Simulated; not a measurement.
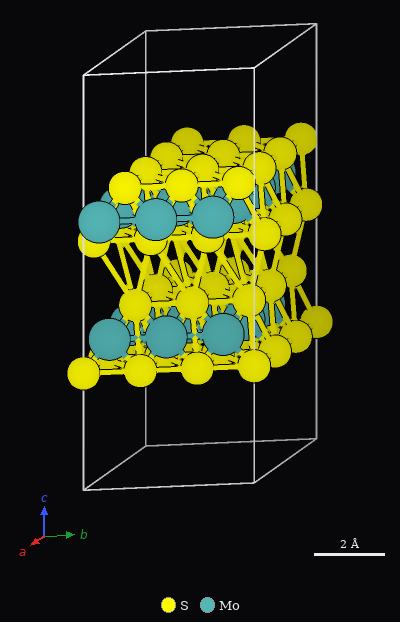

**Figure 1.** The structure as given in the input (ball-and-stick view of the 3 × 3 repeat of the cell, with the vacuum cut short, seen slightly off an axis).

## Run report: MoS2, single-point calculation

The run: single-point calculation of MoS2 (slab, 6 atoms in the cell). Method and program: DFT, PBE, dispersion d3bj, plane waves, PAW, PAW set soft_1, no spin polarisation.

The structure derives from an entry of the Crystallography Open Database. Some settings of this run were made unusual or wrong on purpose.

Log:
```
Engine: dft, aarch64-unknown-linux-gnu
Pseudopotentials: kind: paw
Pseudopotential: S, paw, valence charge 6, recommended cutoff 420 eV (normal), [file]
Pseudopotential: Mo, paw, valence charge 14, recommended cutoff 420 eV (normal), [file]
Functional definition: PBE
  parameter kappa = 0.804
  parameter beta = 0.06672455060314922
  exchange = pbe_x(kappa = kappa, mu = beta*pi^2/3)
  correlation = pbe_c(beta = beta)
Crystal: 6 atoms, lattice volume = 30.185 Å³
Basis set: ecut = 420 eV, 589 PW (Γ), exchange–correlation on 24×24×180 points (8 copies of the dense FFT grid, shifted against one another)
Bands: 32, of which v1, the nominal top of the filled ones, is band 26 counted from 1 (25 counted from 0)
Symmetry: 2 space group operations
k-points: 43 of 144 (time reversal used)
Non-local potential: S, projectors of the file, l = 0: 2, l = 1: 2, l = 2: 1
Non-local potential: Mo, projectors of the file, l = 0: 3, l = 1: 2, l = 2: 2, l = 3: 1
PAW form: soft (Blöchl's): semilocal exchange-correlation on the pseudo side does not see the compensation charge
PAW one-centre angular grid: S, 110 points (default); XC on 64 Gauss nodes
PAW one-centre angular grid: Mo, 590 points (default); XC on 64 Gauss nodes
Initial density: superposition of atomic densities (neutral atoms: chi_scale 0, normalization atom)
Initial wavefunctions: pseudopotential atomic-orbital guess
Functional: x = pbe(κ = 0.804, μ = 0.2195149727645171), c = pbe(β = 0.06672455060314922)
SCF iter   1: F=—  HF=-12977.803304 eV  |F-HF|=—  |Δ(HF+E_count)|=         —  Δρ=5.08e-1  dr2=2.41e2  ethr=3.10e-3  p=0.000 e·Å  D=7.60e-4 V/Å  ΔV_dip=-0.01 eV  dr2_dipole=4.62e-5  V_vac-E_F(+/−)=25.92/25.96 eV  ⟨swp⟩=34.9  Hψ=25991  notcnv=0  defer=4
efield: sawtooth ramp at fractional position 0.8827 (placed from the atoms, in the widest stretch of the axis that holds none; the zero of the levels goes with the place), width 0.0400; the density the first Hamiltonian is built on has a dipole p = 0.000 e·Å; the dipole correction subtracts the counter field D = 7.60e-4 V/Å, which shifts the + side's vacuum level by -0.01 eV against the − side's; the planar-averaged density in the ramp window peaks in size at 1.1e-2 e/Å³
preconditioner: auto → LDOS  [metal: Δε(μ)=0.068 eV  Ē_g=27.250 eV  σ=0.100 eV  W_gap=0.37  n_scr=12 (ndim 8)  ℏωp=40.6 eV  f_vac=0.311  D(μ)=1.07/eV (n_scr^D=10)  β→1.0]
SCF iter   2: F=—  HF=-13026.070619 eV  |F-HF|=—  |Δ(HF+E_count)|=    4.83e1  Δρ=5.70e-1  dr2=1.56e3  ethr=3.10e-3  p=0.028 e·Å  D=1.68e-1 V/Å  ΔV_dip=-2.12 eV  dr2_dipole=1.24e1  V_vac-E_F(+/−)=-17.63/-15.47 eV  ⟨swp⟩=18.5  Hψ=17223  notcnv=0  defer=89  recentre
SCF iter   3: F=—  HF=-12955.027325 eV  |F-HF|=—  |Δ(HF+E_count)|=    7.10e1  Δρ=2.50e-1  dr2=6.95e1  ethr=3.10e-3  p=0.004 e·Å  D=2.37e-2 V/Å  ΔV_dip=-0.30 eV  dr2_dipole=4.01e-1  V_vac-E_F(+/−)=18.22/18.57 eV  ⟨swp⟩=19.0  Hψ=14767  notcnv=0  defer=177
SCF iter   4: F=—  HF=-12949.266849 eV  |F-HF|=—  |Δ(HF+E_count)|=    5.76e0  Δρ=7.83e-2  dr2=4.59e0  ethr=3.10e-3  p=-0.023 e·Å  D=-1.36e-1 V/Å  ΔV_dip=1.73 eV  dr2_dipole=1.71e-3  V_vac-E_F(+/−)=14.60/13.34 eV  ⟨swp⟩=12.4  Hψ=8570  notcnv=0  defer=149
SCF iter   5: F=—  HF=-12947.991249 eV  |F-HF|=—  |Δ(HF+E_count)|=    1.28e0  Δρ=4.41e-2  dr2=1.61e0  ethr=3.10e-3  p=-0.007 e·Å  D=-4.32e-2 V/Å  ΔV_dip=0.55 eV  dr2_dipole=4.90e-2  V_vac-E_F(+/−)=9.02/8.70 eV  ⟨swp⟩=24.4  Hψ=27881  notcnv=0  defer=135
automatic band count: the SCF goes on with 38 bands, as 32 were too few: the levels above may hold too much charge
SCF iter   6: F=—  HF=-12947.667160 eV  |F-HF|=—  |Δ(HF+E_count)|=   3.24e-1  Δρ=2.93e-2  dr2=4.77e-1  ethr=3.10e-3  p=0.012 e·Å  D=7.45e-2 V/Å  ΔV_dip=-0.94 eV  dr2_dipole=1.19e-2  V_vac-E_F(+/−)=1.66/2.53 eV  ⟨swp⟩=5.0  Hψ=3567  notcnv=0  defer=212
SCF iter   7: F=—  HF=-12947.595694 eV  |F-HF|=—  |Δ(HF+E_count)|=   7.15e-2  Δρ=8.72e-3  dr2=1.73e-1  ethr=9.17e-4  p=0.004 e·Å  D=2.39e-2 V/Å  ΔV_dip=-0.30 eV  dr2_dipole=1.54e-2  V_vac-E_F(+/−)=1.64/1.90 eV  ⟨swp⟩=5.5  Hψ=3898  notcnv=0  defer=212
SCF iter   8: F=—  HF=-12947.576772 eV  |F-HF|=—  |Δ(HF+E_count)|=   1.89e-2  Δρ=3.45e-3  dr2=3.14e-2  ethr=3.32e-4  p=0.004 e·Å  D=2.33e-2 V/Å  ΔV_dip=-0.30 eV  dr2_dipole=2.90e-3  V_vac-E_F(+/−)=2.32/2.58 eV  ⟨swp⟩=3.7  Hψ=2938  notcnv=0  defer=205
SCF iter   9: F=—  HF=-12947.575842 eV  |F-HF|=—  |Δ(HF+E_count)|=   9.30e-4  Δρ=1.56e-3  dr2=7.84e-3  ethr=6.03e-5  p=0.001 e·Å  D=4.35e-3 V/Å  ΔV_dip=-0.06 eV  dr2_dipole=9.82e-5  V_vac-E_F(+/−)=3.03/3.09 eV  ⟨swp⟩=3.9  Hψ=3250  notcnv=0  defer=205
SCF iter  10: F=—  HF=-12947.577786 eV  |F-HF|=—  |Δ(HF+E_count)|=   1.94e-3  Δρ=1.38e-3  dr2=2.57e-3  ethr=1.51e-5  p=0.001 e·Å  D=8.04e-3 V/Å  ΔV_dip=-0.10 eV  dr2_dipole=3.82e-3  V_vac-E_F(+/−)=3.42/3.54 eV  ⟨swp⟩=4.3  Hψ=3201  notcnv=0  defer=205
SCF iter  11: F=—  HF=-12947.577654 eV  |F-HF|=—  |Δ(HF+E_count)|=   1.33e-4  Δρ=6.65e-4  dr2=3.02e-4  ethr=4.95e-6  p=0.000 e·Å  D=1.85e-3 V/Å  ΔV_dip=-0.02 eV  dr2_dipole=5.82e-6  V_vac-E_F(+/−)=3.42/3.46 eV  ⟨swp⟩=2.9  Hψ=2400  notcnv=0  defer=205
SCF iter  12: F=—  HF=-12947.577631 eV  |F-HF|=—  |Δ(HF+E_count)|=   2.29e-5  Δρ=2.43e-4  dr2=2.11e-5  ethr=5.81e-7  p=0.000 e·Å  D=1.17e-4 V/Å  ΔV_dip=-0.00 eV  dr2_dipole=1.55e-6  V_vac-E_F(+/−)=3.47/3.49 eV  ⟨swp⟩=4.7  Hψ=3344  notcnv=0  defer=205
SCF iter  13: F=—  HF=-12947.577650 eV  |F-HF|=—  |Δ(HF+E_count)|=   1.92e-5  Δρ=1.31e-4  dr2=2.30e-5  ethr=4.06e-8  p=0.000 e·Å  D=3.83e-4 V/Å  ΔV_dip=-0.00 eV  dr2_dipole=8.72e-6  V_vac-E_F(+/−)=3.46/3.49 eV  ⟨swp⟩=5.1  Hψ=4644  notcnv=0  defer=205
SCF iter  14: F=—  HF=-12947.577649 eV  |F-HF|=—  |Δ(HF+E_count)|=   9.86e-7  Δρ=2.72e-5  dr2=5.50e-7  ethr=4.06e-8  p=0.000 e·Å  D=3.06e-4 V/Å  ΔV_dip=-0.00 eV  dr2_dipole=2.52e-7  V_vac-E_F(+/−)=3.47/3.50 eV  ⟨swp⟩=2.7  Hψ=1836  notcnv=0  defer=205
SCF iter  15: F=—  HF=-12947.577649 eV  |F-HF|=—  |Δ(HF+E_count)|=   2.48e-7  Δρ=2.01e-5  dr2=1.57e-7  ethr=1.06e-9  p=0.000 e·Å  D=2.75e-4 V/Å  ΔV_dip=-0.00 eV  dr2_dipole=2.45e-9  V_vac-E_F(+/−)=3.47/3.50 eV  ⟨swp⟩=5.6  Hψ=4904  notcnv=0  defer=205
SCF iter  16: F=-12947.577649 eV  HF=-12947.577649 eV  |F-HF|=9.72e-8  |Δ(HF+E_count)|=   2.44e-8  Δρ=6.83e-6  dr2=6.67e-8  ethr=1.92e-10  p=0.000 e·Å  D=3.15e-4 V/Å  ΔV_dip=-0.00 eV  dr2_dipole=3.80e-8  V_vac-E_F(+/−)=3.47/3.50 eV  ⟨swp⟩=30.8  Hψ=18598  notcnv=0
WARN: efield: at this solve's end the planar-averaged density reaches 6.79e-3 e/Å³ inside the ramp window [0.8037, 0.0016] (bound 1e-5 e/Å³); the window's nearer edge stands 2.36 Å from this solve's nearest atom along the axis. Its work functions, free energy, forces, stress, dipole, levels and responses can be off, and this figure does not tell by how much. The cell may have no vacuum along `efield.axis`. A short vacuum, a low `basis.ecutwfc` or `basis.ecutrho_ratio` and negative occupations (`scf.occupations.method`) can put density there. See the manual's quickstart, § The vacuum guard
SCF 1 converged in 16 iterations: F = -12947.577649 eV  dr2 = 6.67e-8
  greatest PAW one-centre occupation: 1.535 electrons in one spin orbital (limit 2), on the S atom at site 3 (counted from 0), in its partial waves of l = 2
```

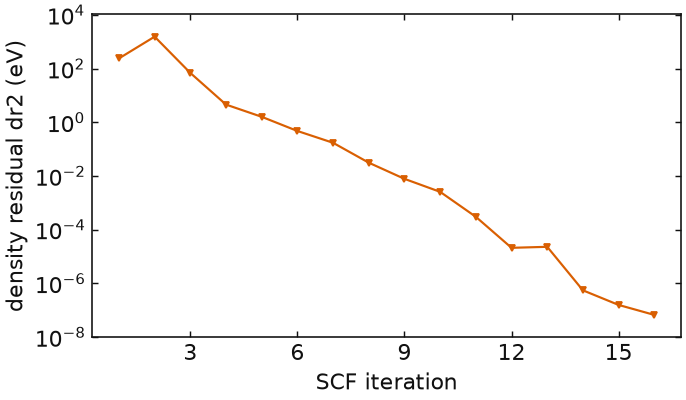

**Figure 2.** Convergence of the self-consistent field: density residual dr2 against the SCF iteration. The residual comes down, with one marked jump up, by a factor of about 6, at step 2.

```
SCF converged after 16 iterations
Free energy (F): -12947.577649 eV
Harris-Foulkes:  -12947.577649 eV  (|F-HF|=9.72e-8)
Internal energy: -12947.570267 eV  (E = F + TS)
E sigma→0 (E₀):  -12947.573958 eV
Entropy (-TS):   -0.007382 eV (-1.230 meV/atom)
Fermi energy:    43.792136 eV
Dipole field:    D = -0.000360 V/Å  (p = -0.000060 e·Å, saw-weighted, corrected)
Work function:   Φ+ = 3.4727 eV (in doubt: plateau slope 9.4e-1 eV/Å)   Φ− = 3.4922 eV (in doubt: plateau slope 8.1e-1 eV/Å)
Levels:          The Fermi level and band energies are counted from a zero that moves with the ramp; work functions are not
Vacuum region:   at the solve's end the planar-averaged density reaches 6.79e-3 e/Å³ inside the ramp window [0.8037, 0.0016] (bound 1e-5 e/Å³)
--- Per-component energies (eV) ---
  E_band       = 510.943895
  E_kinetic    = 2325.310164
  E_local      = -47172.364004  (includes V_loc(G=0)·N_el)
  E_nonlocal   = 823.493318
  E_hartree    = 23102.023287
  E_xc         = -878.316836
  E_vxc        = -989.700379  (∫ρ·V_xc dr)
  E_paw        = -9098.985938  (= ΣΔE_a)
  E_vpaw       = -679.804922  (= ΣTr[D̂ρ^β])
  E_aug_tail   = 0.000118  (compensation charges beyond the density's cutoff)
  E_efield     = 0.000000  (sawtooth field / dipole correction)
  E_vefield    = 0.000000  (∫n·V_field dr)
  E_ewald      = 17963.123880
  E_disp       = -11.854256  (pairwise vdW)
  E_smearing   = -0.007382  (= −TS)
  E_closure    = 0.000000  (closes the sum)
  Σ components = -12947.577649   (vs F -12947.577649, Δ=0.00e0)
--- Forces (eV/Å), atoms counted from 1 ---
  atom   1  S      0.00000000     0.13698995  -256.06415594
  atom   2  Mo    -0.00000000    -0.51005345    -0.43918842
  atom   3  S      0.00000000     1.54155956   250.84522011
  atom   4  S     -0.00000000    -1.54154736  -250.84534864
  atom   5  Mo     0.00000000     0.51001681     0.43925766
  atom   6  S     -0.00000000    -0.13696569   256.06451980
  max |Σ_I F_I| component: 3.05e-4 eV/Å
--- Band table (eV; the first three rows and the last of 43) ---
  k-point 0: bands = ["-51.5540", "-51.5527", "-23.1527", "-23.1273", "1.9838", "1.9840", "1.9852", "1.9853", "2.5116", "3.4172", "13.5938", "16.2757", "16.2765", "16.2797", "16.2800", "17.6821", "22.7105", "26.6816", "29.1793", "29.4293", "29.4366", "29.4375", "29.4445", "31.0135", "39.3911", "41.0759", "42.0894", "42.4031", "42.4156", "42.4269", "42.4285", "43.9027", "44.9992", "48.1609", "48.9165", "55.8870", "55.9294", "56.7842"]
  k-point 1: bands = ["-51.0764", "-51.0752", "-22.8352", "-22.8102", "-1.9924", "-1.9459", "0.5572", "0.5573", "3.8421", "4.7775", "13.4931", "14.6783", "15.8019", "18.5188", "18.5198", "18.9710", "24.0323", "25.9108", "25.9331", "28.1712", "28.6285", "28.6418", "32.2270", "33.8885", "38.0991", "39.5582", "43.4870", "43.5251", "43.7552", "43.7921", "44.5103", "46.8382", "47.6411", "49.2175", "50.3098", "54.9051", "55.2670", "56.4790"]
  k-point 2: bands = ["-49.6665", "-49.6655", "-21.9043", "-21.8806", "-8.5645", "-8.5578", "-2.2038", "-2.2037", "4.8328", "5.7013", "12.2759", "12.9619", "16.3708", "19.4305", "19.9623", "20.9681", "23.5906", "23.5911", "26.9183", "27.0707", "27.0845", "31.3129", "35.3661", "36.2268", "38.2067", "40.7226", "45.9887", "46.2605", "46.8602", "47.0026", "48.0561", "49.5746", "50.2321", "51.3632", "52.6526", "55.2610", "56.2369", "56.2410"]
  k-point 42: bands = ["-39.7489", "-39.7484", "-24.6246", "-24.6237", "-20.5096", "-20.5086", "-16.1382", "-16.1292", "6.4414", "6.4709", "10.9107", "11.1303", "16.4537", "17.0111", "22.9846", "23.4091", "25.9194", "28.3313", "28.6863", "30.1822", "35.1319", "35.4995", "35.9626", "37.1944", "40.0482", "43.1774", "44.4086", "46.2160", "47.0811", "49.4668", "53.0227", "53.8128", "54.7163", "54.8100", "55.9988", "56.7263", "57.9390", "59.1258"]
```

The run was set up as follows.

Input file:
```yaml
crystal:
  lattice:
    - [1.65878959, 0.0, 0.0]
    - [-0.82939479, 1.43655392, 0.0]
    - [0.0, 0.0, 12.66721496]
  atoms:
    - { symbol: S, position: [0.0, 0.0, 0.1879889547] }
    - { symbol: Mo, position: [0.6666666667, 0.3333333333, 0.2552219154] }
    - { symbol: S, position: [0.3333333333, 0.6666666667, 0.3224548761] }
    - { symbol: S, position: [0.5, 1.0, 0.4828721175] }
    - { symbol: Mo, position: [1.1666666667, 1.3333333333, 0.5501050781] }
    - { symbol: S, position: [0.8333333333, 1.6666666667, 0.6173380388] }
basis:
  ecutwfc: 420
kpoints:
  mp_grid: { grid: [12, 12, 1] }
hamiltonian:
  xc: pbe
  pseudopotentials: { kind: paw, paw: { folder: soft_1 } }
  dispersion: d3bj
scf:
  occupations: { method: gaussian, width: 0.1 }
  max_iter: 80
output:
  forces: true
  eigenvalues: true
efield:
  axis: 3
  dipole_correction: true
  ramp_width: 0.04
```

Launch command:
```bash
dft run input.yaml --threads 1 --pin off --max-ram 3072MiB --backend cpu --events-out ev --progress --plain --runs-dir out
```

What the run reported:

- outcome: converged
- electrons treated: 52
- free energy: −12947.5776 eV
- Fermi energy: 43.792 eV
- gap on the k-point mesh: none (metallic)
- largest force (length of the vector): 256.065 eV/Å
- hardware: 1 thread of Arm Neoverse V2, 24 GiB of memory available, shared host
- wall time: 17 s
- peak memory: 0.27 GiB

What went wrong:

A setting was made wrong on purpose: a lattice far too small (`crystal.lattice`). The atoms are squeezed together and the pressure is enormous. The program still converged, but the numbers can't be taken as results for the intended system. Notes on the run: the density in the vacuum is higher than it should be, so vacuum levels may be off.
